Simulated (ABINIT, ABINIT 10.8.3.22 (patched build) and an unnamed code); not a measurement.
# Do two plane-wave codes agree on SrCl2 (Fm-3m)?

At matched settings, how closely do two programs agree for SrCl2 (Fm-3m)?

Method: PBE and many-body steps on it, plane waves, in ABINIT 10.8.3.22 (patched build) and the unnamed code.

## 1. The structure

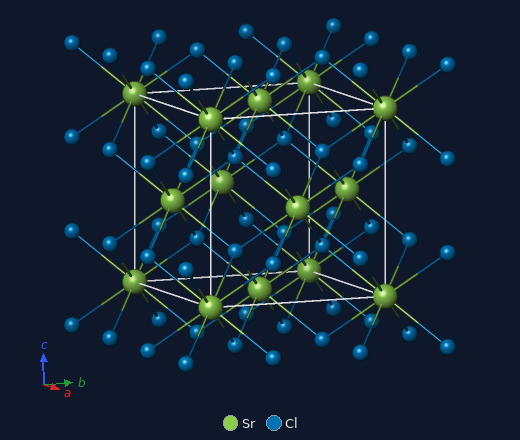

The starting structure, seen slightly off an axis (strontium green, chlorine blue). This picture shows the conventional cell, with its axes. Some periodic images of atoms are drawn too.

The cell and positions come from the Crystallography Open Database and are kept as given unless a step says otherwise.

## 2. Empty states on the mesh, 2×2×2 mesh, 163 bands

This step: ABINIT 10.8.3.22 (patched build); DFT, PBE, plane waves, norm-conserving pseudopotentials.

The sums over transitions need many empty states on a uniform mesh; this step solves for them.

Contents of run.abi:

```
acell 3*1.0 Angstrom
rprim 
  -0.000000000000 3.488350000000 3.488350000000
  3.488350000000 0.000000000000 3.488350000000
  3.488350000000 3.488350000000 -0.000000000000
ntypat 2
znucl 38 17
natom 3
typat 1 2 2
xred 
  0.000000000000 0.000000000000 0.000000000000
  0.250000000000 0.250000000000 0.250000000000
  0.750000000000 0.750000000000 0.750000000000
pp_dirpath "pseudos"
pseudos "Sr.upf, Cl.upf"
ecut 28
ngkpt 2 2 2
nshiftk 1
shiftk 0 0 0
kptopt 1
chksymbreak 0
iscf -2
irdden 1
istwfk *1
nband 163
nbdbuf 14
tolwfr 1e-09
nstep 60
prtvol 0
indata_prefix "in"
outdata_prefix "out"
tmpdata_prefix "tmp"
```

On the command line:

```sh
> abinit run.abi > log
```

Numbers of over 12 decimals in the logs are rounded to 6 here.

What it wrote:

```text
.Version 10.8.3.22 of ABINIT. v10.8.2 released Aug 2026.

 Symmetries : space group Fm -3 m (#225); Bravais cF (face-center cubic)
[... echo of the input left out ...]
== DATASET  1 ==================================================================
-   mpi_nproc: 1, omp_nthreads: -1 (-1 if OMP is not activated)

--- !DatasetInfo
iteration_state: {dtset: 1, }
dimensions: {natom: 3, nkpt: 3, mband: 163, nsppol: 1, nspinor: 1, nspden: 1, mpw: 4088, }
cutoff_energies: {ecut:  28.0, pawecutdg:  -1.0, }
[...]
2.64195    2.68519    2.68519    2.68519    2.77694    2.80786    2.81252    2.81252
   2.84292    2.84292    2.84292    2.91767    2.91780    2.91829    2.93530    2.93631
   2.93764    2.93837    2.94532
 prteigrs : prtvol=0 or 1, do not print more k-points.

== END DATASET(S) ==============================================================
================================================================================

 -outvars: echo values of variables after computation  --------
            nband         163
             nkpt           3
          spgroup         225
 [... the other variables as echoed above ...]

 Calculation completed.
```

It took 62 s on 1 MPI rank of Intel Xeon Platinum 8559C (Emerald Rapids), shared host; peak memory 0.11 GiB.

Numbers from this step:

```yaml
gap: 5.343 eV
k_of_the_valence_top: 0.5, 0.5, 0
k_of_the_conduction_bottom: 0, 0, 0
least_direct_gap: 5.512 eV
k_points_computed: 3
lowest_point_of_the_top_converged_band_above_the_valence_top: 73.8969 eV
```

On this mesh the gap is 5.343 eV.

The density comes from a self-consistent run that is not shown.

## 3. Screening, 2×2×2 mesh, 68 bands, screening to 114.3 eV

The RPA dielectric matrix is built and inverted for each q.

This step: RPA screening on PBE, plane waves, norm-conserving pseudopotentials.

Changes to run.abi since step 2:

```diff
@@ -21,10 +21,11 @@
 chksymbreak 0
-iscf -2
-irdden 1
 istwfk *1
-nband 163
-nbdbuf 14
-tolwfr 1e-09
-nstep 60
-prtvol 0
+occopt 1
+irdwfk 1
+optdriver 3
+nband 68
+ecuteps 4.2
+inclvkb 2
+awtr 1
+symchi 1
 indata_prefix "in"
```

On the command line:

```sh
> abinit run.abi > log
```

What it wrote:

```text
.Version 10.8.3.22 of ABINIT. v10.8.2 released Aug 2026.

 Symmetries : space group Fm -3 m (#225); Bravais cF (face-center cubic)
[... echo of the input left out ...]
== DATASET  1 ==================================================================
-   mpi_nproc: 1, omp_nthreads: -1 (-1 if OMP is not activated)

--- !DatasetInfo
iteration_state: {dtset: 1, }
dimensions: {natom: 3, nkpt: 3, mband: 68, nsppol: 1, nspinor: 1, nspden: 1, mpw: 4088, }
cutoff_energies: {ecut:  28.0, pawecutdg:  -1.0, }
electrons: {nelect:   2.40000000E+01, charge:   0.00000000E+00, occopt:   1.00000000E+00, tsmear:   1.00000000E-02, }

 SCREENING: Calculation of the susceptibility and dielectric matrices

 Based on a program developped by R.W. Godby, V. Olevano, G. Onida, and L. Reining.
 Incorporated in ABINIT by V. Olevano, G.-M. Rignanese, and M. Torrent.
.Using double precision arithmetic ; gwpc =  8

[... cell and pseudopotentials left out ...]
--------------------------------------------------------------------------------

 ==== K-mesh for the wavefunctions ====
 Number of points in the irreducible wedge :     3
[... list of points left out ...]
 Together with 48 symmetry operations and time-reversal symmetry
 yields     8 points in the full Brillouin Zone.

 ==== Q-mesh for the screening function ====
 Number of points in the irreducible wedge :     3
[... list of points left out ...]
 Together with 48 symmetry operations and time-reversal symmetry
 yields     8 points in the full Brillouin Zone.

 setmesh: FFT mesh size selected  =    32x   32x   32
          total number of points  =        32768

 vcoul_init : cutoff-mode = AUXILIARY_FUNCTION
 q-points for optical limit:   1
     1)      0.000010    0.000020    0.000030

- screening: taking advantage of time-reversal symmetry
- Maximum band index for partially occupied states nbvw = 12
- Remaining bands to be divided among processors   nbcw = 56
- Number of bands treated by each node ~56

 Number of electrons calculated from density =   24.0000; Expected =   24.0000
 average of density, n =  0.041891
 r_s =    1.7862
 omega_plasma =   19.7432 [eV]

 calculating chi0 at frequencies [eV] :
  1    0.000000E+00    0.000000E+00
  2    0.000000E+00    1.974321E+01

--------------------------------------------------------------------------------
  q-point number  1        q = ( 0.000000, 0.000000, 0.000000) [r.l.u.]
--------------------------------------------------------------------------------
[... chi0 elements left out ...]
 For q-point:  0.000010 0.000020 0.000030
  dielectric constant =   2.8636
  dielectric constant without local fields =   3.3705

  Average fulfillment of the sum rule on Im[epsilon] for q-point    1 :     60.57  [%]
[... wings left out ...]
  q-point number  2        q = ( 0.500000, 0.000000, 0.000000) [r.l.u.]
--------------------------------------------------------------------------------
[... chi0 elements left out ...]
  Average fulfillment of the sum rule on Im[epsilon] for q-point    2 :     69.26  [%]

 [... 1 further q-points ...]
```

Wall time 7.7 s (1 MPI rank); peak memory 0.2 GiB.

Numbers from this step:

```
ε∞ with local fields, on this mesh, along the program's q direction : 2.864
the same without local fields                                       : 3.370
plasma frequency                                                    : 19.74 eV
plane waves in the screening matrix                                 : 259
```

Local fields lower ε∞ by 15 %. On a Γ-centred mesh this coarse the value itself is usually too large, while a short band sum pulls it down.

## 4. ABINIT, norm-conserving, Godby-Needs plasmon pole

The self-energy is evaluated for the states that the input lists, and the levels follow from it, in one-shot runs by the linearised quasiparticle equation.

This step: G0W0 on PBE, plane waves, norm-conserving pseudopotentials.

Changes to run.abi since step 3:

```diff
@@ -24,8 +24,17 @@
 irdwfk 1
-optdriver 3
+optdriver 4
 nband 68
+gwcalctyp 0
+ecutsigx 28
+symsigma 1
+nkptgw 2
+kptgw 
+  0.5000000000 0.5000000000 0.0000000000
+  0.0000000000 0.0000000000 0.0000000000
+bdgw 
+  10 14
+  10 15
 ecuteps 4.2
-inclvkb 2
-awtr 1
-symchi 1
+irdscr 1
+ppmodel 1
 indata_prefix "in"
```

On the command line:

```sh
> abinit run.abi > log
```

What it wrote:

```text
.Version 10.8.3.22 of ABINIT. v10.8.2 released Aug 2026.

 Symmetries : space group Fm -3 m (#225); Bravais cF (face-center cubic)
[... echo of the input left out ...]
== DATASET  1 ==================================================================
-   mpi_nproc: 1, omp_nthreads: -1 (-1 if OMP is not activated)

--- !DatasetInfo
iteration_state: {dtset: 1, }
dimensions: {natom: 3, nkpt: 3, mband: 68, nsppol: 1, nspinor: 1, nspden: 1, mpw: 4088, }
cutoff_energies: {ecut:  28.0, pawecutdg:  -1.0, }
electrons: {nelect:   2.40000000E+01, charge:   0.00000000E+00, occopt:   1.00000000E+00, tsmear:   1.00000000E-02, }

 SIGMA: Calculation of the GW corrections

 Based on a program developped by R.W. Godby, V. Olevano, G. Onida, and L. Reining.
 Incorporated in ABINIT by V. Olevano, G.-M. Rignanese, and M. Torrent.
.Using double precision arithmetic ; gwpc =  8

[... cell and pseudopotentials left out ...]
--------------------------------------------------------------------------------

 ==== K-mesh for the wavefunctions ====
 Number of points in the irreducible wedge :     3
[... list of points left out ...]
 Together with 48 symmetry operations and time-reversal symmetry
 yields     8 points in the full Brillouin Zone.

 ==== Q-mesh for screening function ====
 Number of points in the irreducible wedge :     3
[... list of points left out ...]
 Together with 48 symmetry operations and time-reversal symmetry
 yields     8 points in the full Brillouin Zone.

 vcoul_init : cutoff-mode = AUXILIARY_FUNCTION
 q-points for optical limit:   1
     1)      0.000010    0.000020    0.000030
 setmesh: FFT mesh size selected  =    45x   45x   45
          total number of points  =        91125

 Number of electrons calculated from density =   24.0000; Expected =   24.0000
 average of density, n =  0.041891
 r_s =    1.7862
 omega_plasma =   19.7432 [eV]

 === KS Band Gaps ===
  >>>> For spin  1
   Minimum direct gap =   5.5119 [eV], located at k-point      :   0.5000  0.5000  0.0000
   Fundamental gap    =   5.3429 [eV], Top of valence bands at :   0.5000  0.5000  0.0000
                                       Bottom of conduction at :   0.0000  0.0000  0.0000
 SIGMA fundamental parameters:
 PLASMON POLE MODEL  1
 number of plane-waves for SigmaX                 4015
 number of plane-waves for SigmaC and W            259
 number of plane-waves for wavefunctions          4015
 number of bands                                    68
 number of independent spin polarizations            1
 number of spinorial components                      1
 number of k-points in IBZ                           3
 number of q-points in IBZ                           3
 number of symmetry operations                      48
 number of k-points in BZ                            8
 number of q-points in BZ                            8
 number of frequencies for dSigma/dE                 9
 frequency step for dSigma/dE [eV]                0.25
 number of omega for Sigma on real axis              0
 max omega for Sigma on real axis  [eV]           0.00
 zcut for avoiding poles [eV]                     0.10

 EPSILON^-1 parameters (SCR file):
 dimension of the eps^-1 matrix on file            259
 dimension of the eps^-1 matrix used               259
 number of plane-waves for wavefunctions          4015
 number of bands                                    68
 number of q-points in IBZ                           3
 number of frequencies                               2
 number of real frequencies                          1
 number of imag frequencies                          1

 matrix elements of self-energy operator (all in [eV])

 Perturbative Calculation

--- !SelfEnergy_ee
iteration_state: {dtset: 1, }
kpoint     : [   0.500,    0.500,    0.000, ]
spin       : 1
KS_gap     :    5.512
QP_gap     :    7.830
Delta_QP_KS:    2.318
data: !SigmaeeData |
     Band     E0 <VxcDFT>   SigX SigC(E0)      Z dSigC/dE  Sig(E)    E-E0       E
       10   1.271 -14.390 -18.136   2.509   0.812  -0.232 -15.394  -1.004   0.267
       11   1.271 -14.390 -18.136   2.509   0.812  -0.232 -15.394  -1.004   0.267
       12   1.668 -14.805 -18.519   2.521   0.811  -0.232 -15.773  -0.968   0.699
       13   7.179  -8.452  -4.054  -2.836   0.864  -0.158  -7.103   1.350   8.529
       14   8.722 -11.003  -5.545  -3.057   0.855  -0.170  -8.951   2.052  10.774

--- !SelfEnergy_ee
iteration_state: {dtset: 1, }
kpoint     : [   0.000,    0.000,    0.000, ]
spin       : 1
KS_gap     :    5.677
QP_gap     :    7.662
Delta_QP_KS:    1.985
data: !SigmaeeData |
     Band     E0 <VxcDFT>   SigX SigC(E0)      Z dSigC/dE  Sig(E)    E-E0       E
       10   1.333 -14.472 -18.305   2.556   0.812  -0.232 -15.508  -1.036   0.297
       11   1.333 -14.472 -18.305   2.556   0.812  -0.232 -15.508  -1.036   0.297
       12   1.333 -14.472 -18.305   2.556   0.812  -0.232 -15.508  -1.036   0.297
       13   7.010  -7.720  -3.616  -3.005   0.864  -0.158  -6.771   0.949   7.960
       14   7.776  -9.730  -4.691  -2.946   0.860  -0.163  -7.930   1.800   9.575
       15   7.776  -9.730  -4.691  -2.946   0.860  -0.163  -7.930   1.800   9.575

== END DATASET(S) ==============================================================
================================================================================

 -outvars: echo values of variables after computation  --------
           etotal      0.0000000000E+00
            nband          68
             nkpt           3
          spgroup         225
 [... the other variables as echoed above ...]

 Calculation completed.
```

Elapsed: 9.6 s, on 1 MPI rank; peak memory 0.22 GiB.

Numbers from this step:

```yaml
g0w0_gap_on_the_points_computed: 7.261 eV
starting_gap_on_the_mesh: 5.343 eV
k_of_the_valence_top: 0.5, 0.5, 0
k_of_the_conduction_bottom: 0, 0, 0
z_at_the_valence_top: 0.811
z_at_the_conduction_bottom: 0.864
least_direct_g0w0_gap_on_the_computed_points: 7.663 eV
```

The gap on the mesh goes from 5.34 eV to 7.26 eV, a correction of +1.92 eV.

## 5. Screening, 2×2×2 mesh, 68 bands, screening to 114.3 eV

This step: RPA screening on PBE, plane waves, norm-conserving pseudopotentials.

Changes to run.abi since step 4:

```diff
@@ -24,17 +24,14 @@
 irdwfk 1
-optdriver 4
+optdriver 3
 nband 68
-gwcalctyp 0
-ecutsigx 28
-symsigma 1
-nkptgw 2
-kptgw 
-  0.5000000000 0.5000000000 0.0000000000
-  0.0000000000 0.0000000000 0.0000000000
-bdgw 
-  10 14
-  10 15
 ecuteps 4.2
-irdscr 1
-ppmodel 1
+inclvkb 2
+awtr 1
+symchi 1
+gwcalctyp 2
+nfreqre 16
+freqremax 40 eV
+nfreqim 8
+spmeth 1
+nomegasf 120
 indata_prefix "in"
```

On the command line:

```sh
> abinit run.abi > log
```

What it wrote:

```text
.Version 10.8.3.22 of ABINIT. v10.8.2 released Aug 2026.

 Symmetries : space group Fm -3 m (#225); Bravais cF (face-center cubic)
[... echo of the input left out ...]
== DATASET  1 ==================================================================
-   mpi_nproc: 1, omp_nthreads: -1 (-1 if OMP is not activated)

--- !DatasetInfo
iteration_state: {dtset: 1, }
dimensions: {natom: 3, nkpt: 3, mband: 68, nsppol: 1, nspinor: 1, nspden: 1, mpw: 4088, }
cutoff_energies: {ecut:  28.0, pawecutdg:  -1.0, }
electrons: {nelect:   2.40000000E+01, charge:   0.00000000E+00, occopt:   1.00000000E+00, tsmear:   1.00000000E-02, }

 SCREENING: Calculation of the susceptibility and dielectric matrices

 Based on a program developped by R.W. Godby, V. Olevano, G. Onida, and L. Reining.
 Incorporated in ABINIT by V. Olevano, G.-M. Rignanese, and M. Torrent.
.Using double precision arithmetic ; gwpc =  8

[... cell and pseudopotentials left out ...]
--------------------------------------------------------------------------------

 ==== K-mesh for the wavefunctions ====
 Number of points in the irreducible wedge :     3
[... list of points left out ...]
 Together with 48 symmetry operations and time-reversal symmetry
 yields     8 points in the full Brillouin Zone.

 ==== Q-mesh for the screening function ====
 Number of points in the irreducible wedge :     3
[... list of points left out ...]
 Together with 48 symmetry operations and time-reversal symmetry
 yields     8 points in the full Brillouin Zone.

 setmesh: FFT mesh size selected  =    32x   32x   32
          total number of points  =        32768

 vcoul_init : cutoff-mode = AUXILIARY_FUNCTION
 q-points for optical limit:   1
     1)      0.000010    0.000020    0.000030

- screening: taking advantage of time-reversal symmetry
- Maximum band index for partially occupied states nbvw = 12
- Remaining bands to be divided among processors   nbcw = 56
- Number of bands treated by each node ~56

 Number of electrons calculated from density =   24.0000; Expected =   24.0000
 average of density, n =  0.041891
 r_s =    1.7862
 omega_plasma =   19.7432 [eV]

 calculating chi0 at frequencies [eV] :
  1    0.000000E+00    0.000000E+00
  2    2.666667E+00    0.000000E+00
  3    5.333333E+00    0.000000E+00
[...]
23    0.000000E+00    5.028253E+01
 24    0.000000E+00    7.079835E+01

--------------------------------------------------------------------------------
  q-point number  1        q = ( 0.000000, 0.000000, 0.000000) [r.l.u.]
--------------------------------------------------------------------------------
[... chi0 elements left out ...]
  [... further frequencies ...]

 No. of calculated frequencies >  15, stop printing
 For q-point:  0.000010 0.000020 0.000030
  dielectric constant =   2.8665
  dielectric constant without local fields =   3.3743

  Average fulfillment of the sum rule on Im[epsilon] for q-point    1 :     60.57  [%]
[... wings left out ...]
  q-point number  2        q = ( 0.500000, 0.000000, 0.000000) [r.l.u.]
--------------------------------------------------------------------------------
[... chi0 elements left out ...]
  [... further frequencies ...]

 No. of calculated frequencies >  15, stop printing
  Average fulfillment of the sum rule on Im[epsilon] for q-point    2 :     69.27  [%]

 [... 1 further q-points ...]
```

The job ended after 9.7 s (1 MPI rank; peak memory 0.35 GiB).

This step gave:

| Property | Result |
| --- | --- |
| ε∞ with local fields, on this mesh, along the program's q direction | 2.866 |
| the same without local fields | 3.374 |
| plasma frequency | 19.74 eV |
| plane waves in the screening matrix | 259 |

[end of part 1 of 2]

[Paths, hosts, dates, memory and timing lines, banners, echoed tables and standing remarks are left out of the program output.]

[Logs are printed without paths, hosts, clocks, repeated set-up lines and the standing remarks that a program may print on its own settings, such as how far it seeks lower states.]

[Runs of the session that timed out or met a known fault of the program may be left out.]

[Hosts, paths, dates, database ids (printed as entryN), source tags and the programs' standing remarks are cut or masked in the printed files.]

[G0W0 gaps are taken among the corrected bands and points alone; a level outside them can change the order at an edge.]

[Where the unnamed code stands beside ABINIT at settings called matched, ABINIT's density can come from a denser mesh and the files from another edition; pairs whose starting gaps differed by over 0.03 eV were left out, so agreement reads better than it is.]
